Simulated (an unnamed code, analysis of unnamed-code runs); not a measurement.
# Can an added hole hop between Br atoms in LaBr3 (P6_3/m)?, part 2 of 3

Question: does an added hole stay on the Br atom where it is started in LaBr3 (P6_3/m), and if so, how high is the barrier for a hop to another Br site nearby? Model: a cell of 72 host atoms.

unnamed code; plane-wave PAW DFT, PBEsol+U; relaxation of all atoms of a supercell at fixed charge in a uniform background; PAW set soft_1.

So far. Step 2 (The cell without the carrier): The largest displacement from an ideal site is 0.032 Å.

## Step 3: The hole on the first site

The nearest neighbour or neighbours of the site start displaced and the site's starting moment is changed by the carrier's spin, since a carrier doesn't trap itself in the undistorted lattice.

Contents of A.relax/input.yaml:

```yaml
crystal:
  lattice:
    - [11.88624184, 6.86252498, 0.0]
    - [-11.88624189, 6.8625249, 0.0]
    - [0.0, 0.0, 13.35366085]
  atoms:
    - { symbol: La, position: [-0.000805, 0.333307, 0.250223] }
    - { symbol: La, position: [0.332775, 0.000104, 0.250072] }
    - { symbol: La, position: [0.66954, 0.675249, 0.242042] }
    - { symbol: La, position: [-0.000715, 0.666531, 0.083563] }
    - { symbol: La, position: [0.332537, 0.3332, 0.083604] }
    - { symbol: La, position: [0.666074, -9.6e-05, 0.083421] }
    - { symbol: Br, position: [0.106477, 0.596141, 0.250238] }
    - { symbol: Br, position: [0.439741, 0.262904, 0.250092] }
    - { symbol: Br, position: [0.773224, 0.929613, 0.25014] }
    - { symbol: Br, position: [0.176795, 0.440371, 0.083629] }
    - { symbol: Br, position: [0.510227, 0.107142, 0.083363] }
    - { symbol: Br, position: [0.843573, 0.773582, 0.083514] }
    - { symbol: Br, position: [0.22537, 0.07037, 0.083481] }
    - { symbol: Br, position: [0.558982, 0.737106, 0.083489] }
    - { symbol: Br, position: [0.892157, 0.403704, 0.083499] }
    - { symbol: Br, position: [0.155001, 0.226106, 0.250256] }
    - { symbol: Br, position: [0.488403, 0.892834, 0.249984] }
    - { symbol: Br, position: [0.821795, 0.559486, 0.250309] }
    - { symbol: Br, position: [0.069805, 0.844185, 0.250165] }
    - { symbol: Br, position: [0.403065, 0.510873, 0.250237] }
    - { symbol: Br, position: [0.736359, 0.177517, 0.250019] }
    - { symbol: Br, position: [0.26212, 0.822371, 0.083524] }
    - { symbol: Br, position: [0.595489, 0.489041, 0.083564] }
    - { symbol: Br, position: [0.92896, 0.155764, 0.083485] }
    - { symbol: La, position: [-0.000777, 0.333318, 0.583454] }
    - { symbol: La, position: [0.332577, -0.000102, 0.583524] }
    - { symbol: La, position: [0.669375, 0.675192, 0.591653] }
    - { symbol: La, position: [-0.000615, 0.666722, 0.416923] }
    - { symbol: La, position: [0.320021, 0.325691, 0.416844] }
    - { symbol: La, position: [0.665884, 6.3e-05, 0.41674] }
    - { symbol: Br, position: [0.106578, 0.596271, 0.583434] }
    - { symbol: Br, position: [0.439562, 0.2627, 0.583523] }
    - { symbol: Br, position: [0.772906, 0.929562, 0.583479] }
    - { symbol: Br, position: [0.176806, 0.440361, 0.41686] }
    - { symbol: Br, position: [0.510182, 0.107114, 0.416864] }
    - { symbol: Br, position: [0.843545, 0.773754, 0.416878] }
    - { symbol: Br, position: [0.225477, 0.070376, 0.416789] }
    - { symbol: Br, position: [0.558921, 0.737245, 0.416827] }
    - { symbol: Br, position: [0.892114, 0.403784, 0.416895] }
    - { symbol: Br, position: [0.154948, 0.226122, 0.583483] }
    - { symbol: Br, position: [0.488259, 0.89277, 0.583436] }
    - { symbol: Br, position: [0.821846, 0.559599, 0.583446] }
    - { symbol: Br, position: [0.069814, 0.844303, 0.583564] }
    - { symbol: Br, position: [0.402989, 0.510957, 0.58336] }
    - { symbol: Br, position: [0.736183, 0.1776, 0.583506] }
    - { symbol: Br, position: [0.262164, 0.822411, 0.416749] }
    - { symbol: Br, position: [0.595477, 0.488953, 0.41691], spin: 1.0 }
    - { symbol: Br, position: [0.928746, 0.15565, 0.416866] }
    - { symbol: La, position: [-0.000647, 0.333304, 0.916874] }
    - { symbol: La, position: [0.332532, -7.0e-05, 0.916864] }
    - { symbol: La, position: [0.666018, 0.666534, 0.916791] }
    - { symbol: La, position: [-0.00059, 0.666604, 0.750156] }
    - { symbol: La, position: [0.332575, 0.333426, 0.750101] }
    - { symbol: La, position: [0.665802, -8.2e-05, 0.750187] }
    - { symbol: Br, position: [0.106559, 0.596248, 0.916921] }
    - { symbol: Br, position: [0.439554, 0.262837, 0.916843] }
    - { symbol: Br, position: [0.773167, 0.929491, 0.916703] }
    - { symbol: Br, position: [0.176865, 0.440505, 0.750141] }
    - { symbol: Br, position: [0.510086, 0.107021, 0.750324] }
    - { symbol: Br, position: [0.843451, 0.773551, 0.750045] }
    - { symbol: Br, position: [0.225439, 0.070407, 0.750266] }
    - { symbol: Br, position: [0.558754, 0.736992, 0.750189] }
    - { symbol: Br, position: [0.89229, 0.40379, 0.750161] }
    - { symbol: Br, position: [0.155005, 0.226206, 0.916831] }
    - { symbol: Br, position: [0.488263, 0.892684, 0.916937] }
    - { symbol: Br, position: [0.821773, 0.559396, 0.916792] }
    - { symbol: Br, position: [0.069646, 0.844055, 0.916836] }
    - { symbol: Br, position: [0.403087, 0.510861, 0.916948] }
    - { symbol: Br, position: [0.736522, 0.177571, 0.916853] }
    - { symbol: Br, position: [0.26217, 0.822359, 0.750232] }
    - { symbol: Br, position: [0.59538, 0.488981, 0.750082] }
    - { symbol: Br, position: [0.928781, 0.155767, 0.7501] }
total_charge: 1
basis:
  ecutwfc: 420
  xc_grid: 2
hamiltonian:
  xc: pbesol
  hubbard:
    sites: [{ species: Br, l: p, u_eff: 6.0 }]
    projectors: ortho-atomic
  pseudopotentials: { kind: paw, paw: { folder: soft_1 }, xc_functional: pbe }
kpoints:
  mp_grid: { grid: [1, 1, 1] }
magnetization:
  spin_polarized: true
  initial_magnetization: 1
  spin_locking: { lock_magnetization: hard }
scf:
  occupations: { method: fermi_dirac, width: 0.01 }
  max_iter: 120
  lower_state_search: "off"
output:
  forces: true
relax:
  f_tol: 0.015
  max_steps: 70
  escape_saddle: false
checkpoint:
  write: "../A.relax.run"
  compress: false
  write_wavefunctions: true
  write_every: 100000
```

Run with:

```bash
dft run input.yaml --threads 8 --pin off --max-ram 17899MiB --backend cpu --events-out ev --progress --plain --runs-dir out
```

Numbers of over 12 decimals in the logs are rounded to 6 here.

Output:

```text
[...]
Crystal: 72 atoms, lattice volume = 2178.506 Å³
Basis set: ecut = 420 eV, 42501 PW (Γ), exchange–correlation on 192×192×180 points (8 copies of the dense FFT grid, shifted against one another)
Bands: 360, of which v1, the nominal top of the filled ones, is band 288 counted from 1 (287 counted from 0)
Symmetry: 1 space group operations
[...]
k-points: 1
[...]
Starting moments: Σ|m| = 1 μB on 1 of 72 sites
[...]
SCF iter   1: F=—  HF=-258744.947537 eV  |F-HF|=—  |Δ(HF+E_count)|=         —  Δρ=1.63e-2 (↑1.55e-2 ↓1.63e-2)  dr2=6.88e1  dr2_m=7.65e-2  M=1.000 μB ∫|m|=1.445 μB  β_m=0.30  ethr=3.10e-3  ⟨swp⟩=4.0  Hψ=2448  notcnv=0
[...]
spin=Collinear: Resta preconditioning applied to the charge; magnetization (m = ρ↑ − ρ↓) channel mixes plain (no charge-response kernel on spin).
SCF iter   2: F=—  HF=-258736.588785 eV  |F-HF|=—  |Δ(HF+E_count)|=    8.36e0  Δρ=9.34e-3 (↑8.78e-3 ↓9.34e-3)  dr2=2.07e1  dr2_m=5.85e-2  M=1.000 μB ∫|m|=1.191 μB  β_m=0.46  ethr=3.10e-3  ⟨swp⟩=3.0  Hψ=1440  notcnv=0
[...]
SCF iter  12: F=-258735.643017 eV  HF=-258735.643016 eV  |F-HF|=6.45e-7  |Δ(HF+E_count)|=   4.38e-5  Δρ=2.44e-6 (↑1.64e-6 ↓2.44e-6)  dr2=6.91e-7  dr2_m=1.88e-8  M=1.000 μB ∫|m|=1.096 μB  ethr=2.94e-10  ⟨swp⟩=2.0  Hψ=2979  notcnv=0
SCF 1 converged in 12 iterations: F = -258735.643017 eV  dr2 = 6.91e-7
[...]
relax step   1: F+E_penalty+E_count = -258735.64301650 eV  Δ(F+E_penalty+E_count) = +0.000e0 eV  max|allowed force component| = 4.219e-1 eV/Å  Δτ_max = 0.0000 Å  (12 SCF iters, dr2 threshold 5.63e-6 eV, accepted)
[...]
relax step   2: F+E_penalty+E_count = -258735.88637629 eV  Δ(F+E_penalty+E_count) = -2.434e-1 eV  max|allowed force component| = 3.387e-1 eV/Å  Δτ_max = 0.1945 Å  (11 SCF iters, dr2 threshold 1.11e-5 eV, accepted)
relax step   3: F+E_penalty+E_count = -258735.97882002 eV  Δ(F+E_penalty+E_count) = -9.244e-2 eV  max|allowed force component| = 1.432e-1 eV/Å  Δτ_max = 0.0441 Å  (10 SCF iters, dr2 threshold 7.17e-6 eV, accepted)
relax step   4: F+E_penalty+E_count = -258736.00330822 eV  Δ(F+E_penalty+E_count) = -2.449e-2 eV  max|allowed force component| = 1.207e-1 eV/Å  Δτ_max = 0.0729 Å  (10 SCF iters, dr2 threshold 3.67e-6 eV, accepted)
relax step   5: F+E_penalty+E_count = -258736.01716327 eV  Δ(F+E_penalty+E_count) = -1.386e-2 eV  max|allowed force component| = 8.283e-2 eV/Å  Δτ_max = 0.1093 Å  (11 SCF iters, dr2 threshold 2.60e-6 eV, accepted)
relax step   6: F+E_penalty+E_count = -258736.02373331 eV  Δ(F+E_penalty+E_count) = -6.570e-3 eV  max|allowed force component| = 4.170e-2 eV/Å  Δτ_max = 0.0624 Å  (10 SCF iters, dr2 threshold 3.23e-6 eV, accepted)
relax step   7: F+E_penalty+E_count = -258736.02840336 eV  Δ(F+E_penalty+E_count) = -4.670e-3 eV  max|allowed force component| = 2.695e-2 eV/Å  Δτ_max = 0.0691 Å  (11 SCF iters, dr2 threshold 4.41e-7 eV, accepted)
relax step   8: F+E_penalty+E_count = -258736.02956052 eV  Δ(F+E_penalty+E_count) = -1.157e-3 eV  max|allowed force component| = 2.780e-2 eV/Å  Δτ_max = 0.0385 Å  (10 SCF iters, accepted)
relax step   9: F+E_penalty+E_count = -258736.03018826 eV  Δ(F+E_penalty+E_count) = -6.277e-4 eV  max|allowed force component| = 8.391e-3 eV/Å  Δτ_max = 0.0291 Å  (9 SCF iters, dr2 threshold 3.23e-7 eV, accepted)
[...]
SCF iter   3: F=-258736.030188 eV  HF=-258736.030188 eV  |F-HF|=3.06e-9  |Δ(HF+E_count)|=   7.98e-8  Δρ=2.12e-7 (↑1.04e-7 ↓2.12e-7)  dr2=2.90e-9  dr2_m=1.82e-10  M=1.000 μB ∫|m|=1.091 μB  ethr=7.42e-12  ⟨swp⟩=2.0  Hψ=2148  notcnv=0
SCF 10 converged in 3 iterations: F = -258736.030188 eV  dr2 = 2.90e-9
relax step  10: F+E_penalty+E_count = -258736.03018829 eV  Δ(F+E_penalty+E_count) = -2.907e-8 eV  max|allowed force component| = 8.411e-3 eV/Å  Δτ_max = 0.0000 Å  (3 SCF iters, accepted)
NSCF: frozen V_eff on 1 k-points
[...]
SCF converged after 3 iterations
Magnetization: 1.0000 μB (288.0000 up, 287.0000 down)
Absolute magnetization: 1.0770 μB (∫|ρ↑−ρ↓|, with the PAW one-centre terms)
[...]
Per-site moments (μB) at R_I (Å): [(-2.4124675823330764e-5, 1.259572), (3.145016830137604e-5, 1.260928), (-0.00175744, 1.243535), [... 69 left out ...]
Free energy (F): -258736.030188 eV
[...]
Internal energy: -258736.030188 eV  (E = F + TS)
E sigma→0 (E₀):  -258736.030188 eV
Fermi energy:    4.137425 (↑ 4.519653, ↓ 4.133958) eV
[...]
--- Forces (eV/Å), atoms counted from 1 ---
  atom   1  La     0.00298366     0.00128913    -0.00155090
  atom   2  La    -0.00185096    -0.00134280    -0.00183354
  atom   3  La     0.00343224     0.00521568    -0.00446415
  [... 16 atoms left out ...]
  atom  20  Br    -0.00213367    -0.00283433     0.00385037
  [... 6 atoms left out ...]
  atom  27  La     0.00356870     0.00512870     0.00446781
  [... 1 atom left out ...]
  atom  29  La     0.00641664     0.00818278    -0.00004279
  [... 2 atoms left out ...]
  atom  32  Br    -0.00009853    -0.00138394    -0.00189456
  [... 5 atoms left out ...]
  atom  38  Br     0.00197842    -0.00124764     0.00001675
  [... 5 atoms left out ...]
  atom  44  Br    -0.00204996    -0.00286634    -0.00382278
  [... 2 atoms left out ...]
  atom  47  Br     0.00595171    -0.00841102     0.00005152
  [... 5 atoms left out ...]
  atom  53  La    -0.00050453    -0.00288254    -0.00092570
  [... 17 atoms left out ...]
  atom  71  Br    -0.00039821     0.00008943     0.00110126
  [... 1 atom left out ...]
  max |Σ_I F_I| component: 1.11e-5 eV/Å
--- Band table (eV) ---
[...]
Occupation matrices written to <dir>
--- Relaxed structure (10 steps of the walk, 10 accepted, 0 SCFs on fresh bases) ---
  F+E_penalty+E_count = -258736.03018829 eV   max|allowed force component| = 8.411e-3 eV/Å
  atoms:
    - { symbol: La, position: [-0.004710, 0.334034, 0.248482] }
    - { symbol: La, position: [0.331981, -0.002256, 0.249771] }
    - { symbol: La, position: [0.671577, 0.676172, 0.244335] }
    [... 16 atoms left out ...]
    - { symbol: Br, position: [0.411852, 0.503494, 0.265861] }
    [... 6 atoms left out ...]
    - { symbol: La, position: [0.671575, 0.676173, 0.589335] }
    [... 1 atom left out ...]
    - { symbol: La, position: [0.298514, 0.308166, 0.416835] }
    [... 2 atoms left out ...]
    - { symbol: Br, position: [0.432607, 0.260072, 0.575129] }
    [... 5 atoms left out ...]
    - { symbol: Br, position: [0.564670, 0.736557, 0.416834] }
    [... 5 atoms left out ...]
    - { symbol: Br, position: [0.411851, 0.503496, 0.567807] }
    [... 2 atoms left out ...]
    - { symbol: Br, position: [0.620711, 0.472536, 0.416834] }
    [... 5 atoms left out ...]
    - { symbol: La, position: [0.334232, 0.334615, 0.749239] }
    [... 17 atoms left out ...]
    - { symbol: Br, position: [0.596352, 0.490276, 0.747568] }
    [... 1 atom left out ...]
```

The job ended after 7.5 min (8 threads of Arm Neoverse V1, shared host; peak memory 4.5 GiB).

Step by step:

| step | energy less that of the first step (eV) | largest force component (eV/Å) |
| --- | --- | --- |
| 1 | 0.0000 | 0.4219 |
| 2 | -0.2434 | 0.3387 |
| 3 | -0.3358 | 0.1432 |
| 4 | -0.3603 | 0.1207 |
| 5 | -0.3741 | 0.0828 |
| 6 | -0.3807 | 0.0417 |
| 7 | -0.3854 | 0.0269 |
| 8 | -0.3865 | 0.0278 |
| 9 | -0.3872 | 0.0084 |
| 10 | -0.3872 | 0.0084 |

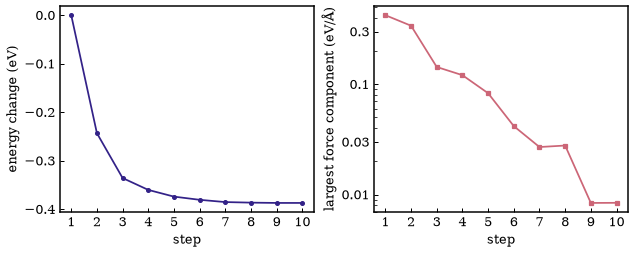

Energy and largest force along the relaxation.

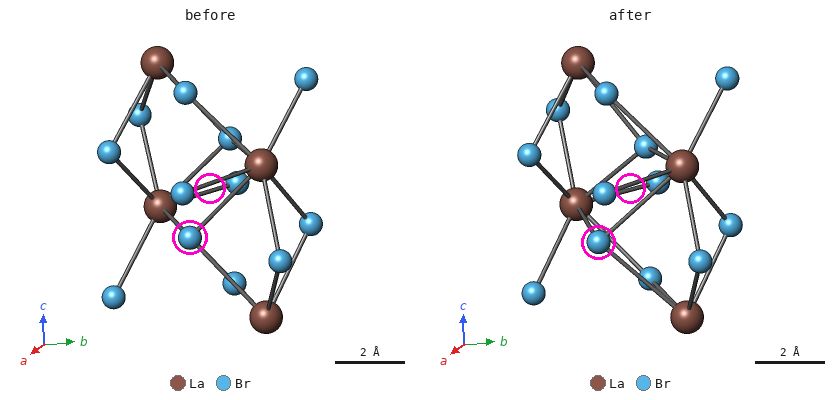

Before and after: the atoms that start within 5 Å of the centre. Br47, which moves most, is ringed if it is among them. A ring with no atom in it marks the empty centre.

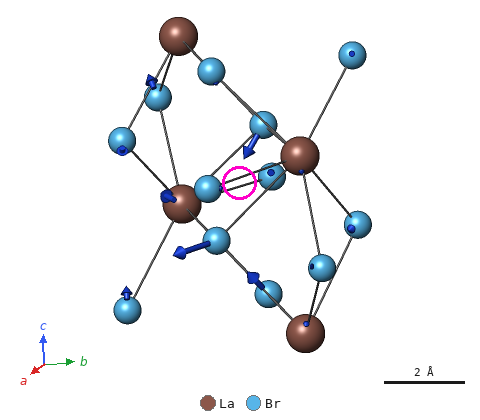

Displacements in the relaxation near the centre, exaggerated; the longest in the cell stands for 0.50 Å. A ring marks the centre wherever it is empty.

The atoms that moved most (Å):

| atom | dx | dy | dz | length |
| --- | --- | --- | --- | --- |
| Br47 | 0.495 | 0.061 | -0.001 | 0.499 |
| Br44 | 0.194 | 0.010 | -0.208 | 0.284 |
| Br20 | 0.192 | 0.010 | 0.209 | 0.284 |
| La29 | -0.047 | -0.268 | 0.000 | 0.272 |
| Br16 | -0.036 | -0.128 | -0.110 | 0.172 |
| Br40 | -0.035 | -0.128 | 0.109 | 0.171 |
| Br37 | 0.010 | -0.167 | 0.001 | 0.168 |
| Br8 | -0.051 | -0.068 | 0.113 | 0.141 |

The moves above count from the input, in which the site's nearest neighbours were already displaced; the distances below compare with the cell without the carrier.

Distances from Br47 without and with the hole:

| atom | without (Å) | with (Å) |
| --- | --- | --- |
| La27 | 3.08 | 3.41 |
| La3 | 3.08 | 3.41 |
| La29 | 3.14 | 3.83 |
| Br18 | 3.54 | 3.28 |
| Br42 | 3.54 | 3.28 |
| Br8 | 3.54 | 3.48 |
| Br32 | 3.54 | 3.48 |
| Br44 | 3.58 | 3.70 |
| Br20 | 3.58 | 3.70 |
| Br36 | 3.68 | 3.68 |

The largest changes of the moments are 0.81 μB on Br47, 0.02 μB on Br18 and 0.02 μB on Br42. The largest part sits on the chosen site.

## Step 4: The hole on the second site

The same start is made on the second site, to get the end of the hop.

Contents of B.relax/input.yaml:

```yaml
crystal:
  lattice:
    - [11.88624184, 6.86252498, 0.0]
    - [-11.88624189, 6.8625249, 0.0]
    - [0.0, 0.0, 13.35366085]
  atoms:
    - { symbol: La, position: [-0.000805, 0.333307, 0.250223] }
    - { symbol: La, position: [0.332775, 0.000104, 0.250072] }
[... 24 atom lines left out ...]
    - { symbol: La, position: [0.67843, 0.674151, 0.58349] }
[... 1 atom line left out ...]
    - { symbol: La, position: [0.329076, 0.32465, 0.408682] }
[... 2 atom lines left out ...]
    - { symbol: Br, position: [0.439562, 0.2627, 0.583523] }
[... 5 atom lines left out ...]
    - { symbol: Br, position: [0.558921, 0.737245, 0.416827] }
[... 5 atom lines left out ...]
    - { symbol: Br, position: [0.402989, 0.510957, 0.58336], spin: 1.0 }
[... 2 atom lines left out ...]
    - { symbol: Br, position: [0.595477, 0.488953, 0.41691] }
[... 24 atom lines left out ...]
    - { symbol: Br, position: [0.928781, 0.155767, 0.7501] }
total_charge: 1
basis:
  ecutwfc: 420
  xc_grid: 2
hamiltonian:
  xc: pbesol
  hubbard:
    sites: [{ species: Br, l: p, u_eff: 6.0 }]
    projectors: ortho-atomic
  pseudopotentials: { kind: paw, paw: { folder: soft_1 }, xc_functional: pbe }
kpoints:
  mp_grid: { grid: [1, 1, 1] }
magnetization:
  spin_polarized: true
  initial_magnetization: 1
  spin_locking: { lock_magnetization: hard }
scf:
  occupations: { method: fermi_dirac, width: 0.01 }
  max_iter: 120
  lower_state_search: "off"
output:
  forces: true
relax:
  f_tol: 0.015
  max_steps: 70
  escape_saddle: false
checkpoint:
  write: "../B.relax.run"
  compress: false
  write_wavefunctions: true
  write_every: 100000
```

Output:

```text
[...]
Crystal: 72 atoms, lattice volume = 2178.506 Å³
Basis set: ecut = 420 eV, 42501 PW (Γ), exchange–correlation on 192×192×180 points (8 copies of the dense FFT grid, shifted against one another)
Bands: 360, of which v1, the nominal top of the filled ones, is band 288 counted from 1 (287 counted from 0)
Symmetry: 1 space group operations
[...]
k-points: 1
[...]
Starting moments: Σ|m| = 1 μB on 1 of 72 sites
[...]
SCF iter   1: F=—  HF=-258744.942605 eV  |F-HF|=—  |Δ(HF+E_count)|=         —  Δρ=1.63e-2 (↑1.55e-2 ↓1.63e-2)  dr2=6.88e1  dr2_m=7.65e-2  M=1.000 μB ∫|m|=1.444 μB  β_m=0.30  ethr=3.10e-3  ⟨swp⟩=4.0  Hψ=2448  notcnv=0
[...]
F+E_penalty+E_count = -258736.03019162 eV   max|allowed force component| = 8.313e-3 eV/Å
  atoms:
    - { symbol: La, position: [-0.002993, 0.331669, 0.248431] }
    - { symbol: La, position: [0.333577, -0.002882, 0.249278] }
    - { symbol: La, position: [0.664323, 0.665290, 0.251100] }
[...]
- { symbol: Br, position: [0.402200, 0.509627, 0.252766] }
[...]
- { symbol: La, position: [0.700034, 0.691735, 0.583500] }
    [... 1 atom left out ...]
    - { symbol: La, position: [0.326977, 0.323732, 0.411002] }
[...]
- { symbol: Br, position: [0.433885, 0.263353, 0.583501] }
[...]
- { symbol: Br, position: [0.565947, 0.739836, 0.425205] }
    [... 5 atoms left out ...]
    - { symbol: Br, position: [0.377841, 0.527384, 0.583505] }
    [... 2 atoms left out ...]
    - { symbol: Br, position: [0.586699, 0.496408, 0.432530] }
    [... 5 atoms left out ...]
    - { symbol: La, position: [0.326979, 0.323733, 0.756001] }
    [... 17 atoms left out ...]
    - { symbol: Br, position: [0.586702, 0.496411, 0.734476] }
    [... 1 atom left out ...]
[key lines of the parts left out:]
SCF converged after 2 iterations
Magnetization: 1.0000 μB (288.0000 up, 287.0000 down)
Free energy (F): -258736.030192 eV
Fermi energy:    4.137446 (↑ 4.519635, ↓ 4.133978) eV
```

Wall time 7.2 min (8 threads); peak memory 4.5 GiB; 56 min of CPU time.

Distances from Br44 without and with the hole:

| atom | without (Å) | with (Å) |
| --- | --- | --- |
| La29 | 3.08 | 3.41 |
| La53 | 3.08 | 3.41 |
| La27 | 3.14 | 3.83 |
| Br58 | 3.54 | 3.28 |
| Br34 | 3.54 | 3.28 |
| Br62 | 3.54 | 3.48 |
| Br38 | 3.54 | 3.48 |
| Br47 | 3.58 | 3.70 |
| Br71 | 3.58 | 3.70 |
| Br40 | 3.68 | 3.68 |

The largest changes of the moments are 0.81 μB on Br44, 0.02 μB on Br58 and 0.02 μB on Br34. The largest part sits on the chosen site.

[end of part 2 of 3]

[Logs are printed without paths, hosts, clocks, repeated set-up lines and the standing remarks that a program may print on its own settings, such as how far it seeks lower states.]

[Hosts, paths, dates, database ids (printed as entryN), source tags and the programs' standing remarks are cut or masked in the printed files.]
